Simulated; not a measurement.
**CH2ClInSe: molecular dynamics**

System: CH2ClInSe.
Method: UKS BLYP/def2-SVP.

The geometry comes from this level: PBE0-D4/def2-TZVP. Figures and captions count atoms from 1; the log counts them from 0 in places.

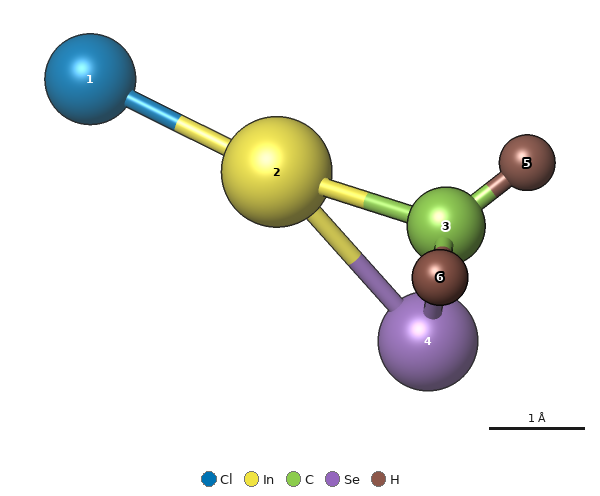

Fig. 1: The input geometry (ball-and-stick view, seen at a tilt; atoms are numbered from 1 in the order of the input). Sticks mark near contacts.

**Input**
```yaml
crystal:
  periodic: [false, false, false]
  atoms:
    - {symbol: Cl, position_ang: [0.111366, -3.170680, 1.192614]}
    - {symbol: In, position_ang: [-0.020183, -1.064516, 0.334290]}
    - {symbol: C, position_ang: [0.197476, 0.977695, -0.103721]}
    - {symbol: Se, position_ang: [-1.182778, 0.247535, -1.429967]}
    - {symbol: H, position_ang: [-0.218986, 1.701472, 0.588139]}
    - {symbol: H, position_ang: [1.113104, 1.308484, -0.581365]}
basis:
  gaussian: {orbitals: def2-SVP}
magnetization: {spin_polarized: true, initial_magnetization: 0}
hamiltonian: {xc: {name: BLYP}}
md: {timestep: 0.5 fs, n_steps: 20, ensemble: nvt_nose_hoover, temperature: 700, initial_velocities: maxwell_boltzmann, seed: 315}
```

Run on 4 threads of Arm Neoverse V2, 23 GiB of memory available, shared host.

Run as:
```bash
dft run in.yaml --threads 4 --pin off --events-out ev --progress --plain --max-ram 10444MiB
```

**What the program printed**
```
Functional definition: BLYP
  name "BLYP"
  cite "Becke, Phys. Rev. A 38, 3098 (1988) doi:10.1103/PhysRevA.38.3098"
  cite "Lee, Yang & Parr, Phys. Rev. B 37, 785 (1988) doi:10.1103/PhysRevB.37.785"
  parameter beta = 0.0042
  parameter a = 0.04918
  parameter b = 0.132
  parameter c = 0.2533
  parameter d = 0.349
  exchange = b88_x(beta = beta)
  correlation = lyp_c(a = a, b = b, c = c, d = d)
1131 factors; their error is unknown
mean field evaluation 1: about -84091.3766 eV, gradient 4.5e1 eV
mean field evaluation 2: about -84022.5653 eV, gradient 9.4e1 eV
mean field evaluation 4: about -84101.2793 eV, gradient 1.5e1 eV
mean field evaluation 8: about -84102.5984 eV, gradient 1.9e-1 eV
mean field evaluation 16: about -84102.4815 eV, gradient 2.3e-4 eV
mean field -84102.48148346 eV, -3090.7091878076 hartree, gradient 8.2e-6 eV, S^2 0.000000; 0 other end points of the search recorded, 0 dependent functions left out
the calculation of the forces begins
reference -84102.48180447 eV, -3090.7091996045 hartree; 40, 40 occupied and 60, 60 virtual orbitals, 1131 factors
md step     0: t =     0.00 fs  T =   700.0 K  F+E_penalty+E_count = -84102.48148346 eV  E_kin = 0.361928 eV  conserved = -84102.11955546 eV  (32 SCF iters)
these checks for a lower state are left out or cut short: starts, cluster_reference, orbital_swaps, neighbouring_geometries, increment
1131 factors; their error is unknown
mean field -84102.48198017 eV, -3090.7092060615 hartree, gradient 1.4e-5 eV, S^2 0.000000; 0 other end points of the search recorded, 0 dependent functions left out
[... from here on the field's lines of each further geometry are left out, up to the last ...]
md step     1: t =     0.50 fs  T =   700.7 K  F+E_penalty+E_count = -84102.48198017 eV  E_kin = 0.362283 eV  conserved = -84102.11969762 eV  (34 SCF iters)
md step     2: t =     1.00 fs  T =   683.2 K  F+E_penalty+E_count = -84102.47290591 eV  E_kin = 0.353225 eV  conserved = -84102.11968142 eV  (34 SCF iters)
md step     3: t =     1.50 fs  T =   647.8 K  F+E_penalty+E_count = -84102.45448684 eV  E_kin = 0.334961 eV  conserved = -84102.11952645 eV  (33 SCF iters)
md step     4: t =     2.00 fs  T =   599.2 K  F+E_penalty+E_count = -84102.42911975 eV  E_kin = 0.309835 eV  conserved = -84102.11928698 eV  (34 SCF iters)
md step     5: t =     2.50 fs  T =   544.5 K  F+E_penalty+E_count = -84102.40055474 eV  E_kin = 0.281535 eV  conserved = -84102.11902577 eV  (34 SCF iters)
md step     6: t =     3.00 fs  T =   491.5 K  F+E_penalty+E_count = -84102.37291595 eV  E_kin = 0.254131 eV  conserved = -84102.11879738 eV  (33 SCF iters)
md step     7: t =     3.50 fs  T =   447.2 K  F+E_penalty+E_count = -84102.34982784 eV  E_kin = 0.231208 eV  conserved = -84102.11864154 eV  (34 SCF iters)
md step     8: t =     4.00 fs  T =   416.3 K  F+E_penalty+E_count = -84102.33376793 eV  E_kin = 0.215220 eV  conserved = -84102.11858207 eV  (34 SCF iters)
md step     9: t =     4.50 fs  T =   400.5 K  F+E_penalty+E_count = -84102.32567730 eV  E_kin = 0.207100 eV  conserved = -84102.11862718 eV  (34 SCF iters)
md step    10: t =     5.00 fs  T =   398.7 K  F+E_penalty+E_count = -84102.32483579 eV  E_kin = 0.206138 eV  conserved = -84102.11876811 eV  (34 SCF iters)
md step    11: t =     5.50 fs  T =   406.4 K  F+E_penalty+E_count = -84102.32902482 eV  E_kin = 0.210144 eV  conserved = -84102.11897577 eV  (34 SCF iters)
md step    12: t =     6.00 fs  T =   417.7 K  F+E_penalty+E_count = -84102.33502398 eV  E_kin = 0.215952 eV  conserved = -84102.11919749 eV  (34 SCF iters)
md step    13: t =     6.50 fs  T =   426.0 K  F+E_penalty+E_count = -84102.33947121 eV  E_kin = 0.220271 eV  conserved = -84102.11936088 eV  (34 SCF iters)
md step    14: t =     7.00 fs  T =   427.1 K  F+E_penalty+E_count = -84102.34000644 eV  E_kin = 0.220816 eV  conserved = -84102.11939067 eV  (34 SCF iters)
md step    15: t =     7.50 fs  T =   420.5 K  F+E_penalty+E_count = -84102.33640452 eV  E_kin = 0.217404 eV  conserved = -84102.11924473 eV  (34 SCF iters)
md step    16: t =     8.00 fs  T =   411.0 K  F+E_penalty+E_count = -84102.33114882 eV  E_kin = 0.212485 eV  conserved = -84102.11895480 eV  (33 SCF iters)
md step    17: t =     8.50 fs  T =   407.2 K  F+E_penalty+E_count = -84102.32885977 eV  E_kin = 0.210562 eV  conserved = -84102.11863975 eV  (35 SCF iters)
md step    18: t =     9.00 fs  T =   418.5 K  F+E_penalty+E_count = -84102.33443739 eV  E_kin = 0.216376 eV  conserved = -84102.11845932 eV  (57 SCF iters)
md step    19: t =     9.50 fs  T =   449.8 K  F+E_penalty+E_count = -84102.35064454 eV  E_kin = 0.232583 eV  conserved = -84102.11852211 eV  (34 SCF iters)
the calculation of the forces begins
reference -84102.37681083 eV, -3090.7053411595 hartree; 40, 40 occupied and 60, 60 virtual orbitals, 1131 factors
1131 factors; their error is unknown
mean field evaluation 192: about -84015.1680 eV, gradient 9.5e1 eV
mean field -84102.37648983 eV, -3090.7053293630 hartree, gradient 1.3e-5 eV, S^2 0.000000; 3 other end points of the search recorded, 0 dependent functions left out
the calculation of the forces begins
reference -84102.37681083 eV, -3090.7053411595 hartree; 40, 40 occupied and 60, 60 virtual orbitals, 1131 factors
md step    20: t =    10.00 fs  T =   499.4 K  F+E_penalty+E_count = -84102.37648983 eV  E_kin = 0.258209 eV  conserved = -84102.11881486 eV  (57 SCF iters)
```

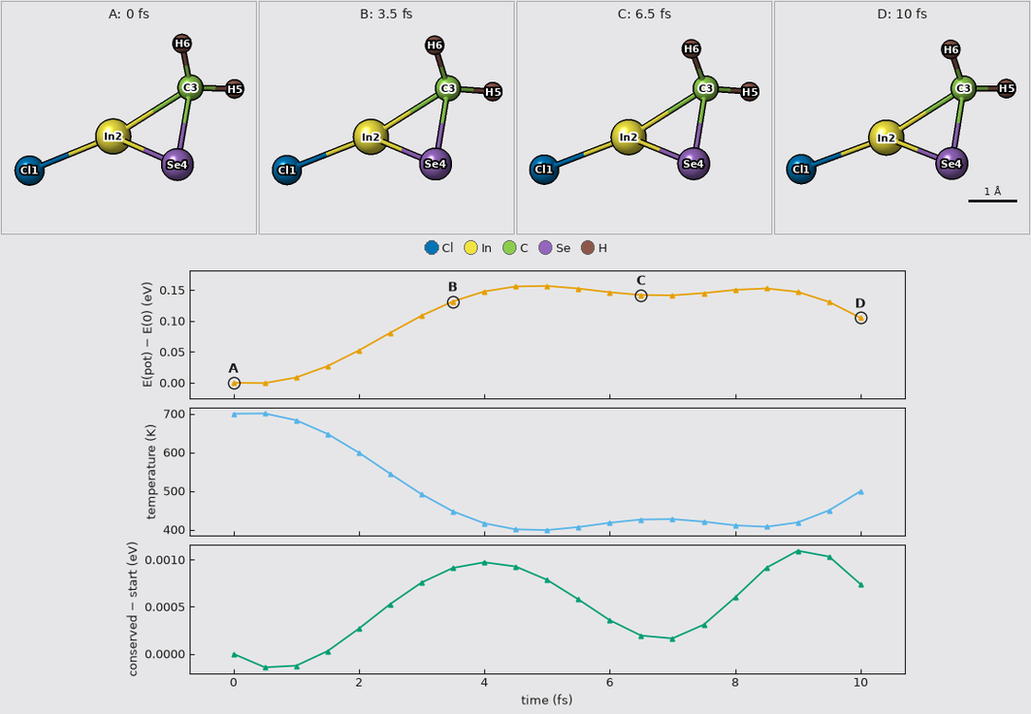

Fig. 2: Frames of the molecular dynamics (ball-and-stick, seen at a tilt) above the curves, on which the letters mark them. The trajectory kept here has 21 frames over 10 fs. The temperature starts at 700 K, ranges from 399 to 701 K and averages 426 K over the second half. The potential energy ends 0.105 eV above its first value. The conserved quantity stays within 0.0012 eV. After an unweighted best fit of the last frame on the first, the root-mean-square displacement is 0.06 Å, and H6 has moved furthest (0.11 Å).

```
Total energy: -84102.37681083 eV, -3090.7053411595 hartree
Atom 0 at     0.157497    -3.191688     1.230334 Å, force     0.013033    -0.679738     0.253705 eV/Å
Atom 1 at    -0.037028    -1.077942     0.333494 Å, force     0.166089    -0.197905     0.226759 eV/Å
Atom 2 at     0.184558     0.969945    -0.140400 Å, force    -0.222517    -0.374256     0.424147 eV/Å
Atom 3 at    -1.176466     0.279541    -1.438199 Å, force    -1.431423    -0.341033    -1.121168 eV/Å
Atom 4 at    -0.192006     1.679051     0.573719 Å, force    -0.051517     0.817036     0.504860 eV/Å
Atom 5 at     1.041874     1.183897    -0.720836 Å, force     1.526334     0.775895    -0.288305 eV/Å
Dipole moment:     0.267589     0.117103     0.262784 e Å
```

**Trajectory as extended XYZ (Å, eV, eV/Å), 21 frames, from step=0 to step=20**
```
6
Properties=species:S:1:pos:R:3:forces:R:3 step=0 time_fs=0.0 energy=-84102.48148 temperature=700.0
Cl    0.1114   -3.1707    1.1926    0.0558  -1.0907   0.4302
In   -0.0202   -1.0645    0.3343    0.2207  -0.0221   0.2590
C     0.1975    0.9777   -0.1037    0.1561   0.3795   0.0512
Se   -1.1828    0.2475   -1.4300   -0.7919   0.1206  -0.9430
H    -0.2190    1.7015    0.5881   -0.1795   0.4122   0.4172
H     1.1131    1.3085   -0.5814    0.5388   0.2005  -0.2147
6
Properties=species:S:1:pos:R:3:forces:R:3 step=1 time_fs=0.5 energy=-84102.48198 temperature=700.7
Cl    0.1136   -3.1711    1.1943    0.0549  -1.0781   0.4245
In   -0.0211   -1.0651    0.3342    0.2131  -0.0600   0.2605
C     0.1953    0.9757   -0.1053    0.4343   0.5517  -0.0655
Se   -1.1821    0.2492   -1.4301   -0.8606   0.0728  -0.9713
H    -0.2286    1.6968    0.5919   -0.0324   0.3521   0.2855
H     1.1167    1.2948   -0.6062    0.1907   0.1615   0.0663
6
Properties=species:S:1:pos:R:3:forces:R:3 step=2 time_fs=1.0 energy=-84102.47291 temperature=683.2
Cl    0.1159   -3.1716    1.1959    0.0538  -1.0645   0.4184
In   -0.0219   -1.0658    0.3341    0.2060  -0.0967   0.2623
C     0.1933    0.9739   -0.1069    0.6929   0.7305  -0.1686
Se   -1.1815    0.2508   -1.4302   -0.9289   0.0261  -0.9994
H    -0.2383    1.6929    0.5964    0.1229   0.2729   0.1352
H     1.1207    1.2815   -0.6310   -0.1467   0.1318   0.3522
6
Properties=species:S:1:pos:R:3:forces:R:3 step=3 time_fs=1.5 energy=-84102.45449 temperature=647.8
Cl    0.1182   -3.1722    1.1976    0.0526  -1.0498   0.4118
In   -0.0228   -1.0664    0.3340    0.1994  -0.1312   0.2640
C     0.1913    0.9721   -0.1085    0.9100   0.8959  -0.2506
Se   -1.1809    0.2525   -1.4303   -0.9958  -0.0192  -1.0269
H    -0.2477    1.6898    0.6012    0.2774   0.1860  -0.0208
H     1.1244    1.2684   -0.6548   -0.4436   0.1183   0.6224
6
Properties=species:S:1:pos:R:3:forces:R:3 step=4 time_fs=2.0 energy=-84102.42912 temperature=599.2
Cl    0.1205   -3.1728    1.1993    0.0512  -1.0342   0.4049
In   -0.0237   -1.0671    0.3340    0.1933  -0.1628   0.2655
C     0.1896    0.9706   -0.1102    1.0751   1.0341  -0.3084
Se   -1.1803    0.2541   -1.4305   -1.0604  -0.0627  -1.0532
H    -0.2565    1.6870    0.6059    0.4227   0.1022  -0.1707
H     1.1271    1.2557   -0.6772   -0.6818   0.1234   0.8619
6
Properties=species:S:1:pos:R:3:forces:R:3 step=5 time_fs=2.5 energy=-84102.40056 temperature=544.5
Cl    0.1228   -3.1735    1.2011    0.0496  -1.0176   0.3976
In   -0.0245   -1.0677    0.3339    0.1878  -0.1908   0.2665
C     0.1881    0.9693   -0.1120    1.1853   1.1364  -0.3417
Se   -1.1798    0.2558   -1.4307   -1.1222  -0.1041  -1.0780
H    -0.2642    1.6845    0.6103    0.5517   0.0297  -0.3046
H     1.1281    1.2433   -0.6976   -0.8522   0.1464   1.0602
6
Properties=species:S:1:pos:R:3:forces:R:3 step=6 time_fs=3.0 energy=-84102.37292 temperature=491.5
Cl    0.1251   -3.1743    1.2029    0.0479  -1.0001   0.3900
In   -0.0254   -1.0683    0.3338    0.1829  -0.2149   0.2668
C     0.1868    0.9682   -0.1138    1.2426   1.1980  -0.3519
Se   -1.1793    0.2574   -1.4310   -1.1807  -0.1433  -1.1012
H    -0.2706    1.6821    0.6139    0.6591  -0.0250  -0.4149
H     1.1270    1.2312   -0.7153   -0.9518   0.1852   1.2113
6
Properties=species:S:1:pos:R:3:forces:R:3 step=7 time_fs=3.5 energy=-84102.34983 temperature=447.2
Cl    0.1274   -3.1751    1.2047    0.0459  -0.9817   0.3821
In   -0.0262   -1.0690    0.3338    0.1785  -0.2348   0.2663
C     0.1857    0.9673   -0.1157    1.2500   1.2173  -0.3406
Se   -1.1788    0.2590   -1.4313   -1.2353  -0.1801  -1.1224
H    -0.2755    1.6796    0.6165    0.7413  -0.0579  -0.4964
H     1.1237    1.2196   -0.7302   -0.9804   0.2372   1.3110
6
Properties=species:S:1:pos:R:3:forces:R:3 step=8 time_fs=4.0 energy=-84102.33377 temperature=416.3
Cl    0.1297   -3.1760    1.2065    0.0438  -0.9624   0.3739
In   -0.0271   -1.0696    0.3337    0.1745  -0.2504   0.2649
C     0.1849    0.9667   -0.1176    1.2102   1.1940  -0.3084
Se   -1.1783    0.2607   -1.4316   -1.2857  -0.2144  -1.1413
H    -0.2785    1.6770    0.6179    0.7958  -0.0666  -0.5455
H     1.1180    1.2085   -0.7420   -0.9387   0.2998   1.3565
6
Properties=species:S:1:pos:R:3:forces:R:3 step=9 time_fs=4.5 energy=-84102.32568 temperature=400.5
Cl    0.1320   -3.1770    1.2084    0.0415  -0.9424   0.3653
In   -0.0279   -1.0703    0.3337    0.1711  -0.2616   0.2627
C     0.1844    0.9663   -0.1196    1.1245   1.1288  -0.2551
Se   -1.1780    0.2623   -1.4319   -1.3315  -0.2459  -1.1578
H    -0.2797    1.6742    0.6181    0.8215  -0.0500  -0.5604
H     1.1101    1.1982   -0.7505   -0.8271   0.3711   1.3453
6
Properties=species:S:1:pos:R:3:forces:R:3 step=10 time_fs=5.0 energy=-84102.32484 temperature=398.7
Cl    0.1343   -3.1781    1.2103    0.0390  -0.9215   0.3565
In   -0.0288   -1.0710    0.3336    0.1682  -0.2688   0.2597
C     0.1841    0.9662   -0.1217    0.9928   1.0233  -0.1794
Se   -1.1776    0.2639   -1.4323   -1.3722  -0.2744  -1.1715
H    -0.2789    1.6713    0.6168    0.8179  -0.0080  -0.5404
H     1.1002    1.1887   -0.7558   -0.6458   0.4494   1.2751
6
Properties=species:S:1:pos:R:3:forces:R:3 step=11 time_fs=5.5 energy=-84102.32902 temperature=406.4
Cl    0.1366   -3.1792    1.2122    0.0365  -0.8999   0.3474
In   -0.0296   -1.0716    0.3336    0.1658  -0.2719   0.2560
C     0.1839    0.9662   -0.1238    0.8150   0.8798  -0.0801
Se   -1.1773    0.2655   -1.4328   -1.4072  -0.2996  -1.1821
H    -0.2761    1.6684    0.6143    0.7857   0.0585  -0.4859
H     1.0888    1.1803   -0.7580   -0.3958   0.5331   1.1448
6
Properties=species:S:1:pos:R:3:forces:R:3 step=12 time_fs=6.0 energy=-84102.33502 temperature=417.7
Cl    0.1389   -3.1803    1.2141    0.0338  -0.8775   0.3379
In   -0.0305   -1.0723    0.3336    0.1640  -0.2714   0.2518
C     0.1840    0.9665   -0.1259    0.5932   0.7022   0.0424
Se   -1.1770    0.2671   -1.4332   -1.4360  -0.3210  -1.1894
H    -0.2715    1.6656    0.6107    0.7267   0.1475  -0.3989
H     1.0764    1.1732   -0.7575   -0.0815   0.6203   0.9563
6
Properties=species:S:1:pos:R:3:forces:R:3 step=13 time_fs=6.5 energy=-84102.33947 temperature=426.0
Cl    0.1412   -3.1816    1.2161    0.0310  -0.8545   0.3282
In   -0.0313   -1.0730    0.3335    0.1627  -0.2676   0.2471
C     0.1841    0.9668   -0.1280    0.3348   0.4969   0.1840
Se   -1.1768    0.2687   -1.4337   -1.4583  -0.3385  -1.1930
H    -0.2651    1.6632    0.6060    0.6436   0.2556  -0.2832
H     1.0638    1.1676   -0.7547    0.2861   0.7081   0.7168
6
Properties=species:S:1:pos:R:3:forces:R:3 step=14 time_fs=7.0 energy=-84102.34001 temperature=427.1
Cl    0.1436   -3.1828    1.2180    0.0283  -0.8309   0.3183
In   -0.0321   -1.0737    0.3335    0.1620  -0.2611   0.2424
C     0.1844    0.9673   -0.1301    0.0565   0.2741   0.3347
Se   -1.1766    0.2703   -1.4342   -1.4737  -0.3515  -1.1927
H    -0.2571    1.6613    0.6007    0.5412   0.3774  -0.1449
H     1.0519    1.1636   -0.7502    0.6857   0.7920   0.4422
6
Properties=species:S:1:pos:R:3:forces:R:3 step=15 time_fs=7.5 energy=-84102.33640 temperature=420.5
Cl    0.1459   -3.1842    1.2200    0.0256  -0.8067   0.3081
In   -0.0329   -1.0744    0.3335    0.1617  -0.2523   0.2378
C     0.1846    0.9678   -0.1321   -0.2141   0.0486   0.4773
Se   -1.1765    0.2719   -1.4348   -1.4820  -0.3601  -1.1886
H    -0.2479    1.6604    0.5951    0.4258   0.5050   0.0070
H     1.0417    1.1616   -0.7446    1.0830   0.8655   0.1584
6
Properties=species:S:1:pos:R:3:forces:R:3 step=16 time_fs=8.0 energy=-84102.33115 temperature=411.0
Cl    0.1482   -3.1856    1.2221    0.0230  -0.7820   0.2976
In   -0.0338   -1.0751    0.3335    0.1619  -0.2420   0.2337
C     0.1848    0.9684   -0.1340   -0.4391  -0.1597   0.5889
Se   -1.1764    0.2734   -1.4354   -1.4836  -0.3642  -1.1808
H    -0.2377    1.6607    0.5894    0.3053   0.6281   0.1607
H     1.0340    1.1616   -0.7387    1.4324   0.9197  -0.1001
6
Properties=species:S:1:pos:R:3:forces:R:3 step=17 time_fs=8.5 energy=-84102.32886 temperature=407.2
Cl    0.1505   -3.1870    1.2241    0.0204  -0.7569   0.2870
In   -0.0346   -1.0758    0.3335    0.1625  -0.2308   0.2303
C     0.1849    0.9689   -0.1358   -0.5764  -0.3272   0.6464
Se   -1.1763    0.2750   -1.4361   -1.4787  -0.3639  -1.1696
H    -0.2267    1.6625    0.5842    0.1891   0.7339   0.3017
H     1.0298    1.1639   -0.7330    1.6830   0.9449  -0.2957
6
Properties=species:S:1:pos:R:3:forces:R:3 step=18 time_fs=9.0 energy=-84102.33444 temperature=418.5
Cl    0.1528   -3.1885    1.2262    0.0179  -0.7315   0.2761
In   -0.0354   -1.0765    0.3335    0.1634  -0.2195   0.2279
C     0.1849    0.9693   -0.1374   -0.5918  -0.4301   0.6345
Se   -1.1763    0.2765   -1.4367   -1.4679  -0.3597  -1.1556
H    -0.2153    1.6661    0.5796    0.0863   0.8088   0.4147
H     1.0296    1.1684   -0.7280    1.7921   0.9320  -0.3976
6
Properties=species:S:1:pos:R:3:forces:R:3 step=19 time_fs=9.5 energy=-84102.35064 temperature=449.8
Cl    0.1552   -3.1901    1.2282    0.0155  -0.7057   0.2650
In   -0.0362   -1.0772    0.3335    0.1646  -0.2084   0.2268
C     0.1848    0.9697   -0.1390   -0.4701  -0.4492   0.5542
Se   -1.1764    0.2780   -1.4375   -1.4520  -0.3519  -1.1393
H    -0.2037    1.6716    0.5761    0.0046   0.8396   0.4857
H     1.0336    1.1751   -0.7239    1.7375   0.8756  -0.3923
6
Properties=species:S:1:pos:R:3:forces:R:3 step=20 time_fs=10.0 energy=-84102.37649 temperature=499.4
Cl    0.1575   -3.1917    1.2303    0.0130  -0.6797   0.2537
In   -0.0370   -1.0779    0.3335    0.1661  -0.1979   0.2268
C     0.1846    0.9699   -0.1404   -0.2225  -0.3743   0.4241
Se   -1.1765    0.2795   -1.4382   -1.4314  -0.3410  -1.1212
H    -0.1920    1.6791    0.5737   -0.0515   0.8170   0.5049
H     1.0419    1.1839   -0.7208    1.5263   0.7759  -0.2883
```

**Results in brief**

| quantity | value |
| --- | --- |
| outcome | finished |
| mean temperature over the second half | 426 K |
| trajectory | 20 steps, 10 fs |
| ensemble | nvt_nose_hoover |
| temperature in the input | 700 K |
| time step | 0.5 fs |
| potential energy (last step) | −84102.3768 eV |
| SCF solution under orbital rotations (last step) | stable |
| largest force (length of the vector) (last step) | 1.850 eV/Å |
| dipole moment (last step) | 1.89 D |
| wall time | 37 s (CPU time 2.3 min) |
| peak memory | 0.19 GiB |

**Remarks**

So short a trajectory is not equilibrated. The temperature stays far from the 700 K of the thermostat over the second half: the run isn't equilibrated.
